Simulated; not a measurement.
# The g tensor of NaFeF3, calculated

Wanted: g, the zero-field splitting and the hyperfine couplings of NaFeF3.

Program: an electronic-structure code. Level of theory: DFT, PBE+U, plane-wave PAW, PAW set soft_2, collinear spin, scalar-relativistic. Results are calculated unless marked as measured.

### 1. Set-up

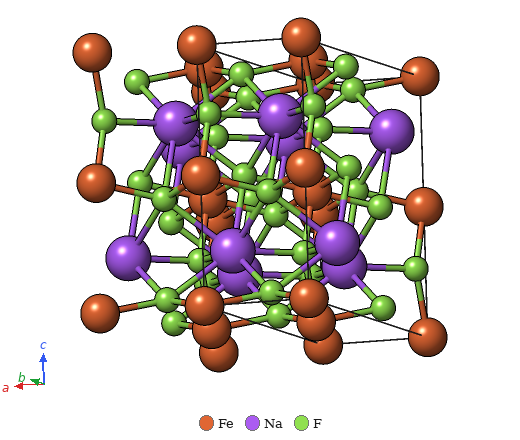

The cell as given, from a free direction (iron orange, sodium purple, fluorine green). 2×1×1 cells are drawn. This picture shows the conventional cell, with its axes. Some periodic images of atoms are drawn too.

The structure is an entry of the Crystallography Open Database.

The 2 Fe moments of the cell that is run start parallel. In a paramagnet exchange averages the ions' tensors into one line, which the cell's tensor stands for; it tells nothing where the spins pair up instead.

### 2. Parallel moments first

Parallel moments are the state that a strong field would give, and the simplest one in which the ions' g tensors add up.

Input file input.yaml:

```yaml
crystal:
  lattice:
    - [1.56887, -5.10435, 0.0]
    - [1.56887, 5.10435, 0.0]
    - [0.0, 0.0, 7.45875]
  atoms:
    - { symbol: Fe, position: [0.0, 0.0, 0.0], spin: 4.0 }
    - { symbol: Fe, position: [0.0, 0.0, 0.5], spin: 4.0 }
    - { symbol: Na, position: [0.7457, 0.2543, 0.25] }
    - { symbol: Na, position: [0.2543, 0.7457, 0.75] }
    - { symbol: F, position: [0.3722, 0.6278, 0.0563] }
    - { symbol: F, position: [0.6278, 0.3722, 0.5563] }
    - { symbol: F, position: [0.6278, 0.3722, 0.9437] }
    - { symbol: F, position: [0.3722, 0.6278, 0.4437] }
    - { symbol: F, position: [0.0842, 0.9158, 0.25] }
    - { symbol: F, position: [0.9158, 0.0842, 0.75] }
magnetization:
  spin_polarized: true
kpoints:
  mp_grid: { grid: [6, 6, 3] }
scf:
  lower_state_search: "off"
  occupations: { method: fermi_dirac, width: 0.01 }
hamiltonian:
  xc: pbe
  hubbard: [{ species: Fe, l: d, u_eff: 4 }]
output:
  efg: { contact_densities: true, quadrupole_moments_barn: { Na: 0.104 } }
  forces: true
  eigenstates:
    nscf_kmesh: { grid: [6, 6, 3] }
    top_band: c50
    magnetocrystalline_anisotropy:
      directions:
# [... lines on directions and stored grids left out ...]
```

Launch:

```console
$ dft run input.yaml --threads 2 --pin off --max-ram 5120MiB --backend cpu --events-out ev --progress --plain --runs-dir out
```

Numbers of over 12 decimals in the logs are rounded to 6 here.

The program printed:

```text
[...]
Engine: dft, aarch64-unknown-linux-gnu
Pseudopotentials: kind: paw
Pseudopotential: Fe, paw, valence charge 16, recommended cutoff 420 eV (normal), Fe.paw
Pseudopotential: Na, paw, valence charge 9, recommended cutoff 420 eV (normal), Na.paw
Pseudopotential: F, paw, valence charge 7, recommended cutoff 420 eV (normal), F.paw
Functional definition: PBE
  parameter kappa = 0.804
  parameter beta = 0.066725
  exchange = pbe_x(kappa = kappa, mu = beta*pi^2/3)
  correlation = pbe_c(beta = beta)
Crystal: 10 atoms, lattice volume = 119.460 Å³
Basis set: ecut = 420 eV, 2333 PW (Γ), exchange–correlation on 72×72×100 points (8 copies of the dense FFT grid, shifted against one another)
Bands: 60, of which v1, the nominal top of the filled ones, is band 46 counted from 1 (45 counted from 0)
Symmetry: 8 space group operations
Space group: Cmcm (ITA 63), of the structure as read, at distance tolerance 4.9e-5 Å
[...]
atom   9  F      0.00000000    -0.08007574     0.00000000
  atom  10  F      0.00000000     0.08007574     0.00000000
  max |Σ_I F_I| component: 6.94e-17 eV/Å
--- PAW observables at the nuclei: V_zz in 10²¹ V/m², potentials from the cell's mean, atoms counted from 1 ---
  atom   1  Fe V_zz =   +18.207176   η = 0.7737   by run symmetry: allowed
            electrostatic potential = -3200.682000 V   contact ρ = 100552.588495 e/Å³   contact ρ_s (e/Å³): all electrons -4.132056, valence +4.747113
  atom   2  Fe V_zz =   +18.207176   η = 0.7737   by run symmetry: allowed
            electrostatic potential = -3200.682000 V   contact ρ = 100552.588495 e/Å³   contact ρ_s (e/Å³): all electrons -4.132056, valence +4.747113
[...]
--- Band table (eV; the first three rows and the last of 52) ---
[...]
Occupation matrices written to <dir>
Error: eigenstates: no magnetocrystalline anisotropy is made: a magnetisation across the run's, or on a Hubbard shell a current within its spins, of those that the spin–orbit coupling raises, lowers the energy: the state is no minimum against it. The table stands
[key lines of the parts left out:]
SCF converged after 23 iterations
Magnetization: 8.0000 μB (50.0000 up, 42.0000 down)
Free energy (F): -16788.507398 eV
Fermi energy:    7.295744 eV
```

Elapsed: 2 min, on 2 threads of Arm Neoverse V1, shared host; peak memory 0.85 GiB.

The cell carries 8.00 μB, but the spin-orbit pass declined: the parallel state is no minimum against a turn of the moments, as in an antiferromagnet. The run is repeated with a compensated pattern of the same cell; there g counts the ions' own orbital moments, each along its spin, and leaves out the ligands' share.

### 3. Spin density and spin-orbit coupling

One collinear run gives the spin density, also at the nuclei; a second pass then couples the two spin channels by spin-orbit coupling for several directions of the moment, which gives orbital moments and direction energies. U = 4 eV on Fe is meant to offset the tendency of semilocal functionals to spread the spin.

input.yaml, as its differences from that of step 2:

```diff
@@ -7,3 +7,3 @@
     - { symbol: Fe, position: [0.0, 0.0, 0.0], spin: 4.0 }
-    - { symbol: Fe, position: [0.0, 0.0, 0.5], spin: 4.0 }
+    - { symbol: Fe, position: [0.0, 0.0, 0.5], spin: -4.0 }
     - { symbol: Na, position: [0.7457, 0.2543, 0.25] }
```

The program printed:

```text
[...]
Crystal: 10 atoms, lattice volume = 119.460 Å³
Basis set: ecut = 420 eV, 2333 PW (Γ), exchange–correlation on 72×72×100 points (8 copies of the dense FFT grid, shifted against one another)
Bands: 60, of which v1, the nominal top of the filled ones, is band 46 counted from 1 (45 counted from 0)
Symmetry: 4 space group operations
[...]
k-points: 34 of 108
[...]
Starting moments: Σ|m| = 8 μB on 2 of 10 sites
Starting magnetic order: altermagnet, d-wave, planar spin-momentum locking; spin-degenerate planes through Γ normal to [0 0 1], [1 -1 0] of the run's lattice
[...]
SCF iter   1: F=—  HF=-16820.370629 eV  |F-HF|=—  |Δ(HF+E_count)|=         —  Δρ=3.37e-1 (↑3.37e-1 ↓3.37e-1)  dr2=4.05e2  dr2_m=2.84e1  M=-0.000 μB ∫|m|=2.636 μB  β_m=0.30  ethr=3.10e-3  ⟨swp⟩=6.0  Hψ=14847  notcnv=0  defer=7
[...]
SCF iter  23: F=-16788.525681 eV  HF=-16788.525681 eV  |F-HF|=1.44e-8  |Δ(HF+E_count)|=   2.88e-8  Δρ=2.79e-6 (↑2.67e-6 ↓2.79e-6)  dr2=3.26e-8  dr2_m=3.97e-10  M=0.000 μB ∫|m|=7.901 μB  ethr=1.09e-10  ⟨swp⟩=11.0  Hψ=16967  notcnv=0
SCF 1 converged in 23 iterations: F = -16788.525681 eV  dr2 = 3.26e-8
[...]
NSCF: frozen V_eff on 34 k-points
Magnetocrystalline anisotropy: 0 of 34 k-points coupled
Magnetocrystalline anisotropy: 34 of 34 k-points coupled
SCF converged after 23 iterations
Magnetization: 0.0000 μB (46.0000 up, 46.0000 down)
Absolute magnetization: 7.9033 μB (∫|ρ↑−ρ↓|, with the PAW one-centre terms)
[...]
Per-site moments (μB) at R_I (Å): [(3.446420, 0.846975), (-3.446421, 0.846975), (-7.241671737579519e-9, 0.938796), (-7.241672009138831e-9, 0.938796), (0.055185, 0.859334), (-0.055186, 0.859334), (0.055185, 0.859334), (-0.055186, 0.859334), (-2.1586793511483076e-7, 0.846975), (-2.158679353192484e-7, 0.846975)]
Free energy (F): -16788.525681 eV
[...]
Internal energy: -16788.525681 eV  (E = F + TS)
E sigma→0 (E₀):  -16788.525681 eV
Fermi energy:    7.391374 eV
[...]
--- Forces (eV/Å), atoms counted from 1 ---
  atom   1  Fe     0.00000000     0.00000000     0.00000000
  atom   2  Fe     0.00000000     0.00000000     0.00000000
  atom   3  Na     0.00000000    -0.15655727    -0.00000195
  atom   4  Na     0.00000000     0.15655727     0.00000195
  atom   5  F      0.00000000     0.42565954     0.15664673
  atom   6  F      0.00000000    -0.42566041     0.15664957
  atom   7  F      0.00000000    -0.42565954    -0.15664673
  atom   8  F      0.00000000     0.42566041    -0.15664957
  atom   9  F      0.00000000    -0.04387262     0.00000022
  atom  10  F      0.00000000     0.04387262    -0.00000022
  max |Σ_I F_I| component: 5.55e-17 eV/Å
[...]
atom   1  Fe V_zz =   +18.376275   η = 0.7308   by run symmetry: allowed
[...]
atom   2  Fe V_zz =   +18.376403   η = 0.7308   by run symmetry: allowed
[...]
atom   5  F  V_zz =    -4.540930   η = 0.6656   by run symmetry: allowed
[...]
atom   6  F  V_zz =    -4.540955   η = 0.6656   by run symmetry: allowed
[...]
atom   7  F  V_zz =    -4.540930   η = 0.6656   by run symmetry: allowed
[...]
atom   8  F  V_zz =    -4.540955   η = 0.6656   by run symmetry: allowed
[...]
--- Band table (eV; the first three rows and the last of 68) ---
[...]
Occupation matrices written to <dir>
```

Elapsed: 2.2 min, on 2 threads; peak memory 0.86 GiB.

The moments cancel in the cell; S = 2 on each ion. Fe (atom 2) has 6 F at 2.05 to 2.08 Å round it and 3.45 μB in its sphere.

The spin-orbit pass by direction; the orbital moments are those of the ions, each taken along its own spin and added:

| direction | energy (meV) | orbital moment (μB) | on atom 2 (μB) |
| --- | --- | --- | --- |
| [1 0 0] | 0.0000 | 0.2362 | 0.1181 |
| [0 1 0] | 0.3418 | 0.1896 | 0.0948 |
| [0 0 1] | 1.2730 | 0.1054 | 0.0527 |
| [1 1 0] | 0.1884 | 0.2127 | 0.1063 |
| [1 0 1] | 0.6318 | 0.1709 | 0.0855 |
| [0 1 1] | 0.8046 | 0.1475 | 0.1091 |
| [1 1 1] | 0.5427 | 0.1770 | 0.1121 |

With g(n) = 2.0023 + L(n)/S, L and S summed over the cell's ions (S = 4), fitted to a symmetric tensor and averaged over the point group, the principal values are:

| g | axis x | axis y | axis z |
| --- | --- | --- | --- |
| 2.0287 | 0.00 | 0.00 | 1.00 |
| 2.0497 | 0.00 | 1.00 | 0.00 |
| 2.0614 | 1.00 | 0.00 | 0.00 |

One ion alone (atom 2, its own sphere) gives 2.019, 2.060, 2.061. The cell's tensor averages over ions whose axes differ.

The direction energies per ion, fitted to a tensor and divided by S(S − 1/2), give D = +1.48 cm⁻¹ (+44.4 GHz), E = +0.23 cm⁻¹ (+6.89 GHz).

Isotropic hyperfine couplings from the spin density at the nuclei:

| atom | nucleus | atoms with this value | A_iso (MHz) |
| --- | --- | --- | --- |
| 1 | ⁵⁷Fe | 2 | -22.9 |

The ion's own value rests on core polarisation and comes out too small in this program at this level.

### 4. The ladder

No level is known beforehand to be right for these quantities, so U, numerical settings and the positions are varied. Also left out: LDA, antiparallel, where the gap closes (under 0.06 eV), so that a single-ion reading fails.

Times are on 2 threads of Arm Neoverse V1, shared host.

| run | mesh | time | moment (μB) | g₁ | g₂ | g₃ | D (MHz) | A_iso ⁵⁷Fe (MHz) |
| --- | --- | --- | --- | --- | --- | --- | --- | --- |
| PBE+U Fe 4 eV | 6×6×3 | 2 min | 4.00 | - | - | - | - | -22.1 |
| PBE+U Fe 4 eV, antiparallel | 6×6×3 | 2.2 min | 3.45 (sphere) | 2.0287 | 2.0497 | 2.0614 | 44415 | -22.9 |
| PBE, antiparallel | 6×6×3 | 2.1 min | 3.38 (sphere) | 2.0261 | 2.0466 | 2.0591 | 53781 | -23.7 |
| PBE+U Fe 2 eV, antiparallel | 6×6×3 | 2.4 min | 3.42 (sphere) | 2.0271 | 2.0486 | 2.0606 | 48461 | -23.3 |
| PBE+U Fe 4 eV, relaxed positions, antiparallel | 6×6×3 | 2.5 min | 3.45 (sphere) | 2.0324 | 2.0523 | 2.0579 | 29299 | -22.8 |
| PBE+U Fe 4 eV, coarser mesh, antiparallel | 4×4×2 | 94 s | 3.45 (sphere) | 2.0287 | 2.0497 | 2.0615 | 44519 | -22.9 |

### 5. Summary of results

```json
{
 "spin": "S = 2 on Fe, 6 F at 2.05 to 2.08 Å",
 "g": "2.0287, 2.0497, 2.0614",
 "D": "+1.48 cm⁻¹ (+44.4 GHz)",
 "E": "+0.23 cm⁻¹ (+6.89 GHz)",
 "A_iso on Fe, atom 1": "-22.9 MHz (⁵⁷Fe)"
}
```

What this shows: As a paramagnet of local spins, NaFeF3 has S = 2 on each ion and g = 2.0287, 2.0497, 2.0614, with D = +1.48 cm⁻¹ (+44.4 GHz) (PBE+U Fe 4 eV); the run puts the contact coupling on Fe at -23 MHz. The shift is positive: in a shell more than half full the orbital moment adds to the spin. D > 0: the spin prefers the plane across the main axis. The mean g shift is +0.042 at U = 0 eV, +0.043 at U = 2 eV and +0.044 at U = 4 eV. The run with coarser mesh moves g by 0.0001. Over the levels the principal g values move by up to 0.0031. Over the levels whose D holds up it spans +1.48 cm⁻¹ (+44.4 GHz) to +1.79 cm⁻¹ (+53.8 GHz). The ion's coupling is -22 MHz with parallel and -23 MHz with antiparallel moments. The difference is the field sent by the neighbours, and the disordered paramagnet lies between. Relaxing the positions moves the mean g by +0.0010 and D from 44415 to 29299 MHz. Orbital moments are counted in the atomic spheres alone. The contact coupling of a d ion comes from core polarisation, which the runs underestimate, at times by more than half, by the functional and perhaps by the program's treatment of the core; the orbital part of the hyperfine coupling isn't included. In a concentrated magnet the direction energies also hold anisotropic exchange.

[Logs are printed without paths, hosts, clocks, repeated set-up lines and the standing remarks that a program may print on its own settings, such as how far it seeks lower states.]

[Hosts, paths, dates, database ids (printed as entryN), source tags and the programs' standing remarks are cut or masked in the printed files.]

[A later check with an all-electron program, on Mn²⁺ in one crystal, gave about the same coupling, so for Mn the shortfall against experiment is probably not the program's treatment of the core; other ions were not checked so.]
